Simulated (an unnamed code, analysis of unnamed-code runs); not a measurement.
# BP (F-43m):V_B, thermodynamic levels from a 64-atom cell

Charge states of V_B in BP (F-43m), set against the band edges. Model: a cell of 64 host atoms with 1 B taken out.

Main program and level: unnamed code; place-levels on r2SCAN runs: charge-transition levels and formation energies with image-charge correction and potential alignment at the atomic sites.

In doubt: warnings of the run leave room for a lower electronic state (in some of the runs), so energies may not be the lowest and differences between runs may mislead.

### Step 1. Starting point

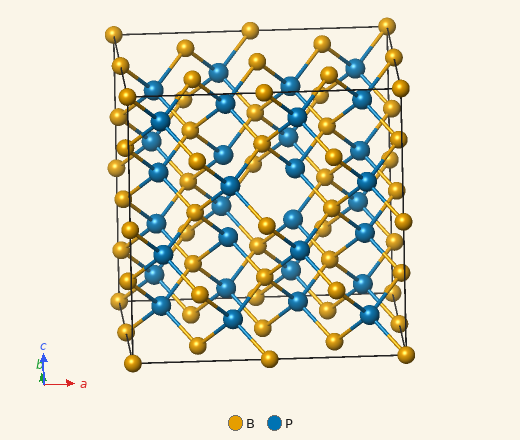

The starting structure, seen slightly off an axis (boron orange, phosphorus blue). Bonds to atoms that aren't drawn are left out. Some periodic images of atoms are drawn too.

The cell holds 63 atoms: 31 B and 32 P. Its edges and angles: a = 9.073 Å, b = 9.073 Å, c = 9.073 Å, α = 90.0°, β = 90.0°, γ = 90.0°. It derives from BP (space group F-43m). Nearest the centre at fractional (0.500, 0.500, 0.500): P8 at 1.96 Å, P31 at 1.96 Å, P53 at 1.96 Å, P46 at 1.96 Å, B58 at 3.21 Å, B59 at 3.21 Å, B57 at 3.21 Å, B19 at 3.21 Å.

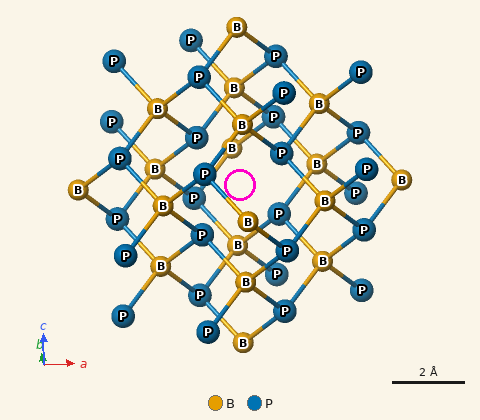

The atoms within 5 Å of the centre. A ring marks the centre wherever it is empty.

The host's dielectric constants go in as inputs: 9.30 for the electrons alone, 9.45 with the ions, computed on the host (DFPT, PBEsol, on the LDA cell), and a cell off the functional's own equilibrium shifts the ionic part.

The cell's shortest repeat is 9.1 Å.

### Step 2. The runs of each charge state

A transition level is the Fermi level at which two charge states cost the same, so each charge needs its own total energy, at its own relaxed structure.

Random displacements of about 0.05 Å break the site symmetry at the start, so that the relaxation can reach a distorted minimum if there is one. Forces are taken at the zone centre alone. The cell holds 1 electron more than the neutral one, with a uniform background that keeps it neutral on the whole. The moment is locked at 2 μB to get this spin state; other moments, where tried, are runs of their own.

The sampling was tested on the host first: at the k-points planned (1x1x1 Gamma-centred) its energy lies 0.108 eV an atom from the dense-mesh value, so the final energies take a denser sampling.

One state's input; the others differ in charge, spin, start and seed, and in occupations where the table says so.

The input, qm1_M2.relax_smeared/input.yaml:

```yaml
crystal:
  lattice:
    - [9.07280782, 0.0, 0.0]
    - [0.0, 0.0, -9.07280782]
    - [0.0, 9.07280782, 0.0]
  atoms:
    - { symbol: B, position: [0.0, 0.0, 0.0] }
    - { symbol: B, position: [0.0, 0.25, 0.25] }
[... 5 atom lines left out ...]
    - { symbol: P, position: [0.375, 0.375, 0.375] }
[... 3 atom lines left out ...]
    - { symbol: B, position: [0.25, 0.25, 0.5] }
[... 1 atom line left out ...]
    - { symbol: P, position: [0.125, 0.375, 0.625] }
[... 4 atom lines left out ...]
    - { symbol: B, position: [0.25, 0.5, 0.25] }
[... 7 atom lines left out ...]
    - { symbol: B, position: [0.25, 0.5, 0.75] }
    - { symbol: B, position: [0.25, 0.75, 0.5] }
[... 2 atom lines left out ...]
    - { symbol: P, position: [0.375, 0.625, 0.625] }
[... 2 atom lines left out ...]
    - { symbol: B, position: [0.5, 0.25, 0.25] }
[... 3 atom lines left out ...]
    - { symbol: P, position: [0.625, 0.375, 0.125] }
[... 1 atom line left out ...]
    - { symbol: P, position: [0.875, 0.375, 0.375] }
[... 1 atom line left out ...]
    - { symbol: B, position: [0.5, 0.25, 0.75] }
[... 1 atom line left out ...]
    - { symbol: B, position: [0.75, 0.25, 0.5] }
[... 1 atom line left out ...]
    - { symbol: P, position: [0.625, 0.375, 0.625] }
[... 3 atom lines left out ...]
    - { symbol: B, position: [0.5, 0.75, 0.25] }
    - { symbol: B, position: [0.75, 0.5, 0.25] }
[... 1 atom line left out ...]
    - { symbol: P, position: [0.625, 0.625, 0.375] }
[... 3 atom lines left out ...]
    - { symbol: B, position: [0.5, 0.75, 0.75] }
    - { symbol: B, position: [0.75, 0.5, 0.75] }
    - { symbol: B, position: [0.75, 0.75, 0.5] }
[... 2 atom lines left out ...]
    - { symbol: P, position: [0.875, 0.625, 0.625] }
    - { symbol: P, position: [0.875, 0.875, 0.875] }
  host:
    repeats: [2, 2, 2]
    atoms:
      - { symbol: B, position: [0.0, 0.0, 0.0] }
      - { symbol: B, position: [0.0, 0.5, 0.5] }
      # ... 6 more atoms of the perfect host
total_charge: -1
basis:
  ecutwfc: 500
  xc_grid: 2
hamiltonian:
  xc: r2scan
kpoints:
  mp_grid: { grid: [1, 1, 1] }
magnetization:
  spin_polarized: true
  initial_magnetization: 2
  spin_locking: { lock_magnetization: hard }
scf:
  occupations: { method: fermi_dirac, width: 0.01 }
  max_iter: 100
output:
  forces: true
  charged_corrections:
    epsilon: 9.3
    static_epsilon: 9.45
    defect_position: [0.5, 0.5, 0.5]
relax:
  f_tol: 0.01
  max_steps: 80
  random_displacement: { amplitude: 0.05, seed: 138 }
checkpoint:
  write: "../qm1_M2.relax_smeared.run"
  compress: false
  write_wavefunctions: true
  write_every: 100000
```

Started as:

```console
$ dft run input.yaml --threads 4 --pin off --max-ram 7536MiB --backend cpu --events-out ev --progress --plain --runs-dir out
```

The relaxed structure is kept and the sampling changed to a 2×2×2 shifted mesh.

The run of this state that the levels use, under r2SCAN:

The input, qm1_M2.point/input.yaml:

```yaml
crystal:
  checkpoint: "../qm1_M2.relax_smeared.run"
  host: checkpoint
total_charge: -1
basis:
  ecutwfc: 500
  xc_grid: 2
hamiltonian:
  xc: r2scan
kpoints:
  mp_grid: { grid: [2, 2, 2], shift: [0.5, 0.5, 0.5] }
magnetization:
  spin_polarized: true
  initial_magnetization: 2
  spin_locking: { lock_magnetization: hard }
scf:
  occupations: { method: fermi_dirac, width: 0.01 }
  max_iter: 100
output:
  forces: true
  eigenvalues: true
  charged_corrections:
    epsilon: 9.3
    static_epsilon: 9.45
    defect_position: [0.5, 0.5, 0.5]
  eigenstates: { localisation: true }
  populations: true
  efg: {}
  band_densities: [{ bands: [v1, v1] }, { bands: [c1, c1] }]
  write_density: true
  write_potential: true
  volumetric_format: npy
checkpoint:
  read: "../qm1_M2.relax_smeared.run"
  write: "../qm1_M2.point.run"
  compress: false
  write_wavefunctions: false
  write_every: 100000
```

Relaxations under r2SCAN at the zone centre alone; times on 4 threads of Arm Neoverse V1, shared host:

```tsv
charge	moment (μB)	occupations	outcome	steps	largest displacement against the far atoms (Å)	time
0	3	fermi-dirac	converged	5	0.07	89 s
−1	2	fermi-dirac	converged	11	0.06	4 min
−2	1	fermi-dirac	converged	11	0.05	6.5 min
```

Single points under r2SCAN at a 2×2×2 shifted mesh; times on 4 threads of Arm Neoverse V1, shared host:

```tsv
charge	moment (μB)	occupations	outcome	time
0	3	fermi-dirac	converged	3.2 min
−1	2	fermi-dirac	converged	3.1 min
−2	1	fermi-dirac	converged	3.5 min
```

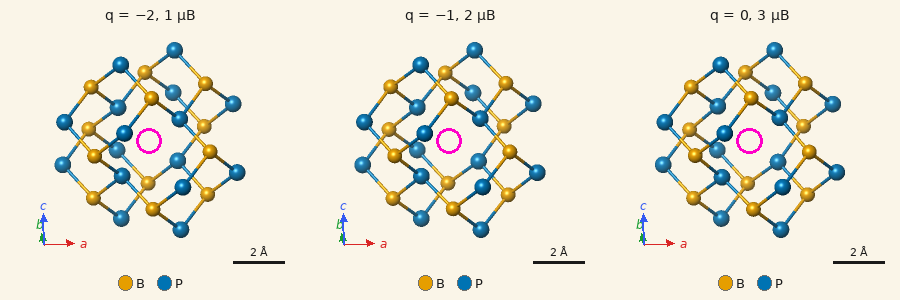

The structures near the centre after relaxation with r2SCAN, by charge. A ring marks the centre wherever it is empty.

Distances (Å) from the ideal centre to the nearest atoms after relaxation with r2SCAN:

```tsv
charge	moment (μB)	1.	2.	3.	4.	5.	6.
−2	1	P 1.99	P 1.99	P 1.99	P 1.99	B 3.19	B 3.19
−1	2	P 2.00	P 2.00	P 2.00	P 2.01	B 3.17	B 3.17
0	3	P 2.03	P 2.04	P 2.04	P 2.04	B 3.21	B 3.21
```

### Step 3. place-levels, r2SCAN

A charged cell interacts with its images and the background, and its potential has another zero than the host's. place-levels removes the first by a point-charge model, screened by the static dielectric constant since the ions have relaxed around the charge, and the second by comparing potentials at atoms far from the defect.

The host is a run of the defect-free crystal in the same cutoffs, grids and k-points, so that basis and sampling errors cancel in part in the differences. The host is run in a cell of 8 atoms on a matching mesh. Its band edges are searched through the zone by a band path, so the gap is smaller than, or equal to, that on the mesh. Chemical potentials are energies per atom of B (alpha-rhombohedral (B12)), run with the same functional and cutoff.

The input, levels.point.yaml:

```yaml
host:
  run: host.point.run
states: [q0_M3.point.run, qm1_M2.point.run, qm2_M1.point.run]
geometry_from:
  q0_M3.point.run: q0_M3.relax_smeared.run
  qm1_M2.point.run: qm1_M2.relax_smeared.run
  qm2_M1.point.run: qm2_M1.relax_smeared.run
chemical_potentials:
  B:
    energy: -156.553983
    dataset: "<sha256 of the dataset>"
epsilon: 9.3
static_epsilon: 9.45
vertical:
  - { from: qm1_M2.point.run, to: qm1_M2.point_neutral.run }
  - { from: qm2_M1.point.run, to: qm2_M1.point_neutral.run }
```

Started as:

```console
$ dft place-levels levels.point.yaml -- --threads 4 --pin off --max-ram 7536MiB
```

Numbers of over 12 decimals in the logs are rounded to 6 here.

What it wrote:

```text
[... repeated set-up lines and file paths are left out, and long positions are rounded to six places ...]
(0/-1) 0.545 eV above the valence edge, 0.865 eV under the conduction edge
(-1/-2) 1.391 eV above the valence edge, 0.019 eV under the conduction edge
formation energy of charge 0: +4.453 eV with the Fermi level at the valence edge
formation energy of charge -1: +4.998 eV with the Fermi level at the valence edge
formation energy of charge -2: +6.389 eV with the Fermi level at the valence edge
vertical -1 to 0: no energy, since no alignment is typed
  the change from vertical[0].from (qm1_M2.point.run) to vertical[0].to (qm1_M2.point_neutral.run): by its potential at epsilon 9.3 it stands at 0.500 0.500 0.501, with an rms radius of about 3.0 Å (1.8 1.7 1.7 Å across the planes of the cell's vectors); [...]
vertical -2 to 0: no energy, since no alignment is typed
  the change from vertical[1].from (qm2_M1.point.run) to vertical[1].to (qm2_M1.point_neutral.run): by its potential at epsilon 9.3 it stands at 0.499 0.499 0.499, with an rms radius of about 3.1 Å (1.8 1.8 1.7 Å across the planes of the cell's vectors); [...]
  edges by r2scan, gap 1.410 eV; the host is sampled to repeats of 25.66 Å
  the defect's cells are sampled to repeats of 25.66 Å, like sampling
  charge 0: +0.000 eV for its dipole among its images, +0.000 omitted
  charge -1: -29163.1757 eV with its correction of +0.382 eV, at epsilon 9.45, aligned at sites: -0.1439 eV, mean over 35 atomic sites at or beyond 4.54 Å from the defect at [0.5000, 0.5000, 0.5000], with +0.000000 for the charge's moments and without [...]
  charge -2: -29152.5359 eV with its correction of +1.142 eV, at epsilon 9.45, aligned at sites: -0.0947 eV, mean over 35 atomic sites at or beyond 4.54 Å from the defect at [0.5000, 0.5000, 0.5000], with +0.000000 for the charge's moments and without [...]
  of states[0] (q0_M3.point.run): stability_check_not_made
  of states[1] (qm1_M2.point.run): it parts from the run at its places by a charge that spreads by about 1.8 Å along one vector (1.6 Å or more is wide), by its potential at epsilon 9.3, taken for that of held ions (one typed too small widens it), where the [...]
  of states[2] (qm2_M1.point.run): it parts from the run at its places by a charge that spreads by about 1.8 Å along one vector (1.6 Å or more is wide), by its potential at epsilon 9.3, taken for that of held ions (one typed too small widens it), where the [...]
  of vertical[0].from (qm1_M2.point.run): stability_check_not_made; [...]
  of vertical[0].to (qm1_M2.point_neutral.run): stability_check_not_made
  of vertical[1].from (qm2_M1.point.run): stability_check_not_made; of the run under geometry_from: minimisation_begun; [...]
  of vertical[1].to (qm2_M1.point_neutral.run): stability_check_not_made
```

Wall time 0.36 s (4 threads of Arm Neoverse V1, shared host).

Levels between the charges placed, in eV above the valence top:

```tsv
	gap (eV)	(0/−1)	(−1/−2)
r2SCAN	1.41	0.55	1.39
```

Corrections by state:

```tsv
charge	moment (μB)	image terms and alignment (eV)	band filling (eV)	ε used	over the lowest of its charge, as the program ranks them, band filling apart (eV)
0	3.0	0.000	-	-	0.000
−1	2.0	0.382	-	9.45	0.000
−2	1.0	1.142	-	9.45	0.000
```

The charged structures listed were also run neutral, and place-levels reads from each pair, by the potential or the spins, how wide the charge is by which they differ; that can be the carrier of either run.

```tsv
charge	rms radius (Å)	spread where it is widest against the cell (Å)	wide from (Å)	reading
−1	3.0	1.83	1.57	wide
−2	3.1	1.82	1.57	wide
```

The neutral runs of these pairs need not share the spin of the lowest neutral state, and very wide values only mean spread over the cell.

From the program's caveats on the states, each cut to its opening words:

- charge 0 (3 μB), −1 (2 μB), −2 (1 μB): flagged: stability check not made
- charge −1 (2 μB), −2 (1 μB): it parts from the run at its places by a charge that spreads by about 1.8 Å along one vector (1.6 Å or more is wide), by its potential at epsilon 9.3, taken [...]
- charge −1 (2 μB): the host's ions (past the first shell or, of a walk that freed a part, those that it held) aren't shown at rest: they stand up to 0.033 Å off their sites, 1.33 [...]
- charge −2 (1 μB): its alignment with the host at atomic sites is doubtful: the mean over the far sites moves by -0.0716 eV from their farther parts to their nearer, more than [...]

The host's formation energy from the elements is -0.484 eV per atom; it sets how far the chemical potentials can move.

Limit set by the element alone; other compounds of these elements are not counted. Chemical potentials from the elements' reference states: B 0.00 eV, P -0.97 eV. Formation energies (B-rich), with the Fermi level at the valence top and at the conduction bottom (gap 1.41 eV):

```tsv
charge	at valence top (eV)	at conduction bottom (eV)	correction included (eV)
0	4.45	4.45	0.00
−1	5.00	3.59	0.38
−2	6.39	3.57	1.14
```

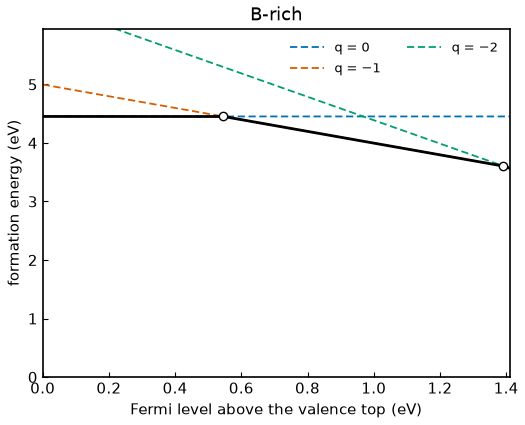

Formation energy against Fermi level; the thick line follows the lowest charge state and circles mark the transition levels.

Limit set by the element alone; other compounds of these elements are not counted. Chemical potentials from the elements' reference states: P 0.00 eV, B -0.97 eV. Formation energies (P-rich), with the Fermi level at the valence top and at the conduction bottom (gap 1.41 eV):

```tsv
charge	at valence top (eV)	at conduction bottom (eV)	correction included (eV)
0	3.48	3.48	0.00
−1	4.03	2.62	0.38
−2	5.42	2.60	1.14
```

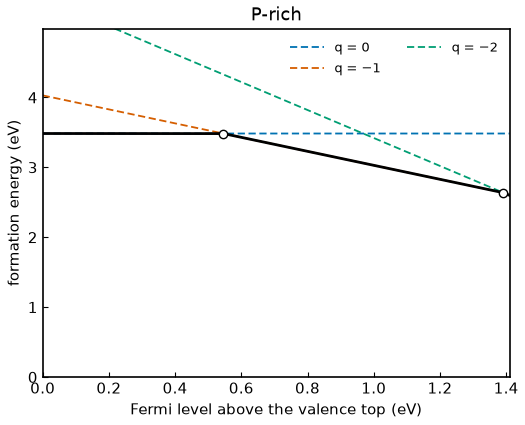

Formation energy against Fermi level; the thick line follows the lowest charge state and circles mark the transition levels.

### Step 4. Another choice

In this try the input is made faulty on purpose, to show what that does.

A choice is tested by changing it alone.

levels.try0.yaml is levels.point.yaml with these lines changed:

```diff
-epsilon: 9.3
-static_epsilon: 9.45
+epsilon: 1.0001
+static_epsilon: 1.0001
```

Started as:

```console
$ dft place-levels levels.try0.yaml -- --threads 4 --pin off --max-ram 7536MiB
```

What it wrote:

```text
(0/-1) 1.475 eV above the valence edge (+1.844 eV without the band-filling correction), in the conduction band; not on the lower envelope
[...]
formation energy of charge 0: +4.453 eV with the Fermi level at the valence edge
formation energy of charge -1: +5.928 eV with the Fermi level at the valence edge
formation energy of charge -2: +7.338 eV with the Fermi level at the valence edge
vertical -1 to 0: no energy, since no alignment is typed
vertical -2 to 0: no energy, since no alignment is typed
  edges by r2scan, gap 1.410 eV; the host is sampled to repeats of 25.66 Å
[... the lines on each state left out ...]
```

Elapsed: 0.35 s, on 4 threads of Arm Neoverse V1, shared host.

The change: no screening of the image charge.

Levels in eV above the valence top; the changed ones are not the defect's:

```tsv
	gap (eV)	(0/−1)	(−1/−2)
changed	1.41	1.47	1.41
as set up	1.41	0.55	1.39
```

The largest shift is 0.93 eV, band-filling terms included.

### Step 5. Summary of results

```
gap of the host                                                          : 1.41 eV (r2SCAN)
level (0/minus 1)                                                        : 0.55 eV above the valence top
level (minus 1/minus 2)                                                  : 1.39 eV above the valence top
lowest of the charges placed, just above the valence top (0.02 eV)       : 0
lowest of the charges placed, just below the conduction bottom (0.02 eV) : −1
lowest formation energy at mid-gap of the charges run, B-rich            : 4.29 eV
lowest formation energy at mid-gap of the charges run, P-rich            : 3.32 eV
```

What this shows: Of the charges placed (−2, −1 and 0), the lowest changes at 0.55 eV (0/−1) above the valence top, in a gap of 1.41 eV. (−1/−2) lies 0.02 eV from a band edge, less than the doubt on such levels. Charges above 0 were not placed, so these runs say nothing of levels that involve them. States placed: 0 at 3 μB; −1 at 2 μB; −2 at 1 μB. Other spin states or structures, where not listed, weren't placed. The program doubts the alignment of potentials for at least one state, a sign that the cell is small. Limits: r2SCAN makes the gap too small and tends to spread out bound carriers; force components of up to 0.43 eV/Å remain in a run at the final settings.

[Logs are printed without paths, hosts, clocks, repeated set-up lines and the standing remarks that a program may print on its own settings, such as how far it seeks lower states.]

[Hosts, paths, dates, database ids (printed as entryN), source tags and the programs' standing remarks are cut or masked in the printed files.]

[Where a table of states has a column of steps, it counts the stored structures, which are thinned; the runs took as many ionic steps or more.]

[A defect's name tells the site on which it was built; relaxed atoms can leave that site.]

[For some hosts the program warned that the k-mesh of the response run may be too coarse for force constants and the static dielectric constant; such warnings are not shown here.]
